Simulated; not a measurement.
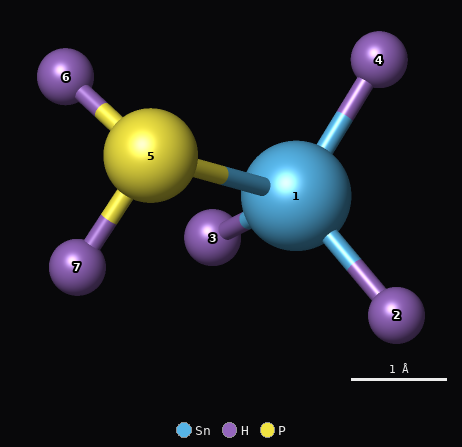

Figure 1. The structure as given in the input (ball-and-stick view, seen at a tilt; atoms are numbered from 1 in the order of the input). Sticks mark near contacts. Bond lengths as drawn: H–P 1.42 Å, H–Sn 1.70 to 1.71 Å and P–Sn 2.51 Å.

SnPH$_{5}$: geometry relaxation

- system: SnPH$_{5}$
- method: RKS PBE0-D4/def2-TZVP

Figures and captions count atoms from 1; the log counts them from 0 in places.

What the program printed
```
Functional definition: PBE0
  name "PBE0"
  cite "Adamo & Barone, J. Chem. Phys. 110, 6158 (1999) doi:10.1063/1.478522"
  cite "Perdew, Burke & Ernzerhof, Phys. Rev. Lett. 77, 3865 (1996) doi:10.1103/PhysRevLett.77.3865"
  parent pbe
  parameter a = 0.25
  parameter kappa = 0.804
  parameter beta = 0.06672455060314922
  exchange = (1 - a)*pbe_x(kappa = kappa, mu = beta*pi^2/3) + a*exact_x
  correlation = pbe_c(beta = beta)
963 factors; their error is unknown
mean field evaluation 1: about -15197.3493 eV, gradient 1.5e1 eV
mean field evaluation 2: about -15197.6054 eV, gradient 1.2e1 eV
mean field evaluation 4: about -15197.9663 eV, gradient 4.9e-1 eV
mean field evaluation 8: about -15198.0511 eV, gradient 1.8e-1 eV
mean field evaluation 16: about -15198.0511 eV, gradient 7.9e-6 eV
mean field -15198.05110518 eV, -558.5180765062 hartree, gradient 7.9e-6 eV, S^2 0.000000; 0 other end points of the search recorded, 0 dependent functions left out
the calculation of the forces begins
reference -15198.05114178 eV, -558.5180778513 hartree; 21, 21 occupied and 96, 96 virtual orbitals, 963 factors
relax step   1: F+E_penalty+E_count = -15198.16126232 eV  Δ(F+E_penalty+E_count) = +0.000e0 eV  max|allowed force component| = 2.855e-1 eV/Å  Δτ_max = 0.0000 Å  (24 SCF iters, accepted)
these checks for a lower state are left out or cut short: starts, cluster_reference, orbital_swaps, neighbouring_geometries, increment
963 factors; their error is unknown
mean field -15198.04548293 eV, -558.5178698926 hartree, gradient 1.2e-5 eV, S^2 0.000000; 0 other end points of the search recorded, 0 dependent functions left out
the calculation of the forces begins
reference -15198.04551965 eV, -558.5178712420 hartree; 21, 21 occupied and 96, 96 virtual orbitals, 963 factors
relax step   2: F+E_penalty+E_count = -15198.15585831 eV  Δ(F+E_penalty+E_count) = +5.404e-3 eV  max|allowed force component| = 2.675e-1 eV/Å  Δτ_max = 0.0635 Å  (28 SCF iters, rejected (line search))
these checks for a lower state are left out or cut short: starts, cluster_reference, orbital_swaps, neighbouring_geometries, increment
963 factors; their error is unknown
mean field -15198.06005152 eV, -558.5184052783 hartree, gradient 1.1e-5 eV, S^2 0.000000; 0 other end points of the search recorded, 0 dependent functions left out
the calculation of the forces begins
reference -15198.06008815 eV, -558.5184066245 hartree; 21, 21 occupied and 96, 96 virtual orbitals, 963 factors
relax step   3: F+E_penalty+E_count = -15198.17024047 eV  Δ(F+E_penalty+E_count) = -8.978e-3 eV  max|allowed force component| = 2.621e-2 eV/Å  Δτ_max = 0.0310 Å  (27 SCF iters, accepted)
these checks for a lower state are left out or cut short: starts, cluster_reference, orbital_swaps, neighbouring_geometries, increment
963 factors; their error is unknown
mean field evaluation 32: about -15198.0601 eV, gradient 1.9e-1 eV
mean field -15198.06021301 eV, -558.5184112129 hartree, gradient 1.6e-5 eV, S^2 0.000000; 0 other end points of the search recorded, 0 dependent functions left out
the calculation of the forces begins
reference -15198.06024963 eV, -558.5184125588 hartree; 21, 21 occupied and 96, 96 virtual orbitals, 963 factors
relax step   4: F+E_penalty+E_count = -15198.17044886 eV  Δ(F+E_penalty+E_count) = -2.084e-4 eV  max|allowed force component| = 1.389e-2 eV/Å  Δτ_max = 0.0071 Å  (22 SCF iters, accepted)
these checks for a lower state are left out or cut short: starts, cluster_reference, orbital_swaps, neighbouring_geometries, increment
963 factors; their error is unknown
mean field -15198.06032987 eV, -558.5184155074 hartree, gradient 1.0e-5 eV, S^2 0.000000; 0 other end points of the search recorded, 0 dependent functions left out
the calculation of the forces begins
reference -15198.06036648 eV, -558.5184168529 hartree; 21, 21 occupied and 96, 96 virtual orbitals, 963 factors
relax step   5: F+E_penalty+E_count = -15198.17059434 eV  Δ(F+E_penalty+E_count) = -1.455e-4 eV  max|allowed force component| = 9.804e-3 eV/Å  Δτ_max = 0.0118 Å  (27 SCF iters, accepted)
these checks for a lower state are left out or cut short: starts, cluster_reference, orbital_swaps, neighbouring_geometries, increment
963 factors; their error is unknown
mean field -15198.06033494 eV, -558.5184156936 hartree, gradient 1.8e-5 eV, S^2 0.000000; 0 other end points of the search recorded, 0 dependent functions left out
the calculation of the forces begins
reference -15198.06037155 eV, -558.5184170391 hartree; 21, 21 occupied and 96, 96 virtual orbitals, 963 factors
relax step   6: F+E_penalty+E_count = -15198.17060251 eV  Δ(F+E_penalty+E_count) = -8.170e-6 eV  max|allowed force component| = 1.424e-3 eV/Å  Δτ_max = 0.0021 Å  (20 SCF iters, accepted)
963 factors; their error is unknown
mean field evaluation 64: about -15198.0603 eV, gradient 6.6e-4 eV
```

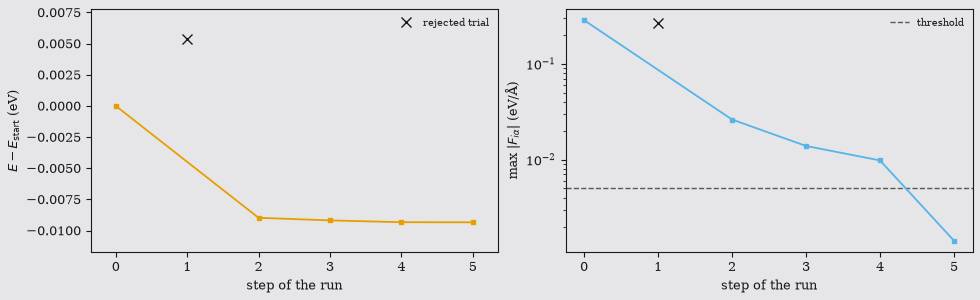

Figure 2. Progress of the relaxation, step by step (the first geometry is step 0 here and step 1 in the log).

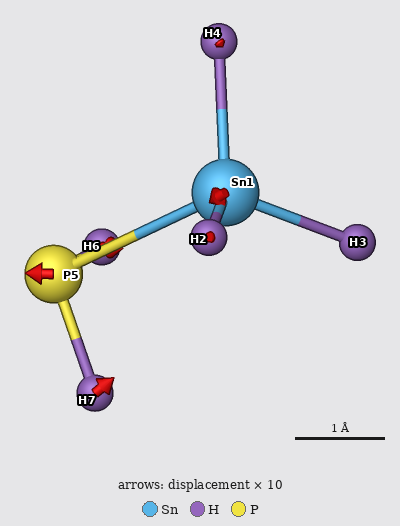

Figure 3. The starting structure with the displacements as red arrows, magnified 10 times (ball-and-stick view, seen at a tilt). The two geometries are laid on each other by the best rigid fit. After 5 geometry steps the energy has fallen by 0.009 eV. The largest force component goes from 0.29 to 0.0014 eV/Å. The line search rejected the trial step at point 1 (counted from 0) and went back. P5 moves most after the best rigid fit: 0.034 Å. By element the largest moves are P 0.034 Å, H 0.031 Å, Sn 0.028 Å. Among the angles that change: Sn1–P5–H6 95.4° → 92.8°. (Atoms are counted from 1 in the order of the input.)

```
mean field -15198.06033494 eV, -558.5184156936 hartree, gradient 1.8e-5 eV, S^2 0.000000; 1 other end points of the search recorded, 0 dependent functions left out
the calculation of the forces begins
reference -15198.06037155 eV, -558.5184170391 hartree; 21, 21 occupied and 96, 96 virtual orbitals, 963 factors
Total energy: -15198.17063913 eV, -558.5224692978 hartree
Atom 0 at    -1.321686    -0.088253    -1.003026 Å, force    -0.000214     0.000137    -0.000837 eV/Å
Atom 1 at    -0.870269    -1.340834    -2.070781 Å, force    -0.000128     0.000119     0.000152 eV/Å
Atom 2 at    -2.917947    -0.359334    -0.459069 Å, force    -0.000046     0.000057     0.000076 eV/Å
Atom 3 at    -1.252334     1.407001    -1.822924 Å, force    -0.000135    -0.000198    -0.000132 eV/Å
Atom 4 at     0.332563    -0.027488     0.878024 Å, force    -0.000079    -0.000177     0.001424 eV/Å
Atom 5 at    -0.483638     0.834623     1.659826 Å, force     0.000353    -0.001041    -0.000363 eV/Å
Atom 6 at    -0.205133    -1.197140     1.480875 Å, force     0.000248     0.001102    -0.000321 eV/Å
Dipole moment:    -0.133931    -0.021135     0.030789 e Å
```

Trajectory as extended XYZ (Å, eV, eV/Å), 6 frames, from step=1 to step=6
```
7
Properties=species:S:1:pos:R:3:forces:R:3 step=1 energy=-15198.16126
Sn   -1.3369   -0.0884   -1.0266    0.0191  -0.0152   0.2088
H    -0.8629   -1.3446   -2.0744   -0.0092  -0.0114  -0.0375
H    -2.9230   -0.3611   -0.4623   -0.0556  -0.0025  -0.0561
H    -1.2477    1.4140   -1.8239   -0.0126   0.0136  -0.0344
P     0.3001   -0.0324    0.8711    0.2855   0.0416  -0.0806
H    -0.4631    0.8481    1.6787   -0.1138  -0.0224   0.0011
H    -0.1849   -1.2070    1.5002   -0.1134  -0.0038  -0.0013
7
Properties=species:S:1:pos:R:3:forces:R:3 step=2 energy=-15198.15586 accepted=F
Sn   -1.3321   -0.0932   -0.9666    0.0509   0.0272  -0.2284
H    -0.8626   -1.3336   -2.0415   -0.0128  -0.0301  -0.0108
H    -2.9564   -0.3622   -0.4998    0.0894   0.0038   0.0974
H    -1.2435    1.3977   -1.7934   -0.0205   0.0275  -0.0062
P     0.3630   -0.0239    0.8746   -0.2675  -0.0386   0.0005
H    -0.4806    0.8348    1.6331    0.0793   0.0037   0.0739
H    -0.2062   -1.1910    1.4565    0.0811   0.0066   0.0736
7
Properties=species:S:1:pos:R:3:forces:R:3 step=3 energy=-15198.17024
Sn   -1.3300   -0.0897   -1.0019    0.0262   0.0040  -0.0061
H    -0.8668   -1.3407   -2.0674   -0.0094   0.0047   0.0007
H    -2.9315   -0.3610   -0.4743    0.0054   0.0000   0.0102
H    -1.2500    1.4078   -1.8177   -0.0075  -0.0071  -0.0005
P     0.3307   -0.0284    0.8745    0.0080   0.0007  -0.0065
H    -0.4734    0.8380    1.6634   -0.0115  -0.0041   0.0014
H    -0.1975   -1.1974    1.4863   -0.0112   0.0018   0.0008
7
Properties=species:S:1:pos:R:3:forces:R:3 step=4 energy=-15198.17045
Sn   -1.3266   -0.0893   -1.0015    0.0062   0.0021  -0.0135
H    -0.8681   -1.3398   -2.0687   -0.0039  -0.0019  -0.0017
H    -2.9265   -0.3607   -0.4693    0.0027  -0.0003   0.0088
H    -1.2510    1.4068   -1.8193   -0.0041   0.0009  -0.0016
P     0.3316   -0.0283    0.8749    0.0065  -0.0002   0.0139
H    -0.4767    0.8363    1.6619   -0.0039  -0.0002  -0.0028
H    -0.2011   -1.1964    1.4848   -0.0035  -0.0005  -0.0031
7
Properties=species:S:1:pos:R:3:forces:R:3 step=5 energy=-15198.17059
Sn   -1.3219   -0.0885   -1.0025   -0.0057   0.0001  -0.0098
H    -0.8699   -1.3404   -2.0712   -0.0009   0.0022   0.0026
H    -2.9189   -0.3602   -0.4603    0.0029   0.0005   0.0006
H    -1.2526    1.4072   -1.8221   -0.0001  -0.0028   0.0019
P     0.3323   -0.0282    0.8778    0.0067   0.0008   0.0037
H    -0.4819    0.8358    1.6595   -0.0013  -0.0023   0.0004
H    -0.2055   -1.1971    1.4819   -0.0017   0.0015   0.0006
7
Properties=species:S:1:pos:R:3:forces:R:3 step=6 energy=-15198.17060
Sn   -1.3217   -0.0883   -1.0030   -0.0002   0.0001  -0.0008
H    -0.8703   -1.3408   -2.0708   -0.0001   0.0001   0.0002
H    -2.9179   -0.3593   -0.4591    0.0000   0.0001   0.0001
H    -1.2523    1.4070   -1.8229   -0.0001  -0.0002  -0.0001
P     0.3326   -0.0275    0.8780   -0.0001  -0.0002   0.0014
H    -0.4836    0.8346    1.6598    0.0004  -0.0010  -0.0004
H    -0.2051   -1.1971    1.4809    0.0002   0.0011  -0.0003
```

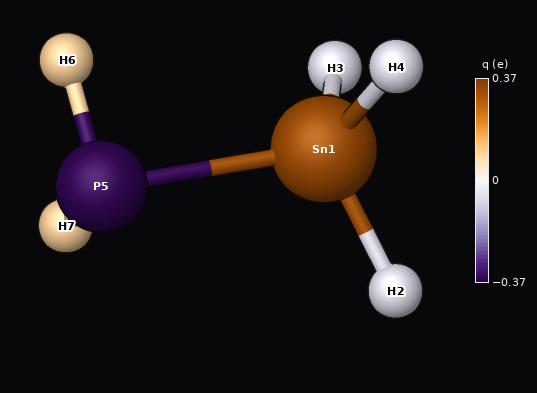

Figure 4. Mulliken charges, as the colour of each atom (ball-and-stick view, seen at a tilt; atoms are numbered from 1 in the order of the input; Mulliken charges depend strongly on the basis). By element: Sn +0.32, H −0.05 to +0.10 and P −0.35 e.

The run was set up as follows.

Input
```yaml
crystal:
  periodic: [false, false, false]
  atoms:
    - {symbol: Sn, position_ang: [-1.336937, -0.088436, -1.026597]}
    - {symbol: H, position_ang: [-0.862910, -1.344634, -2.074369]}
    - {symbol: H, position_ang: [-2.922968, -0.361055, -0.462251]}
    - {symbol: H, position_ang: [-1.247729, 1.413997, -1.823856]}
    - {symbol: P, position_ang: [0.300137, -0.032388, 0.871079]}
    - {symbol: H, position_ang: [-0.463100, 0.848088, 1.678682]}
    - {symbol: H, position_ang: [-0.184939, -1.206997, 1.500236]}
basis:
  gaussian: {orbitals: def2-TZVP}
hamiltonian: {xc: pbe0, dispersion: d4}
relax: {f_tol: 0.005, max_steps: 200}
```

Launched with:
```bash
dft run in.yaml --threads 8 --pin off --events-out ev --progress --plain --max-ram 19148MiB
```

Results in brief

- outcome: converged
- total energy: −15198.1706 eV
- mean-field energy: −15198.0604 eV
- dispersion energy: −0.1103 eV
- SCF solution under orbital rotations: stable
- largest force (length of the vector) at the end: 0.001 eV/Å
- dipole moment: 0.67 D
- hardware: 8 threads of Intel Xeon, 31 GiB of memory available, shared host
- wall time: 3.6 s (CPU time 17 s)
- peak memory: 0.47 GiB
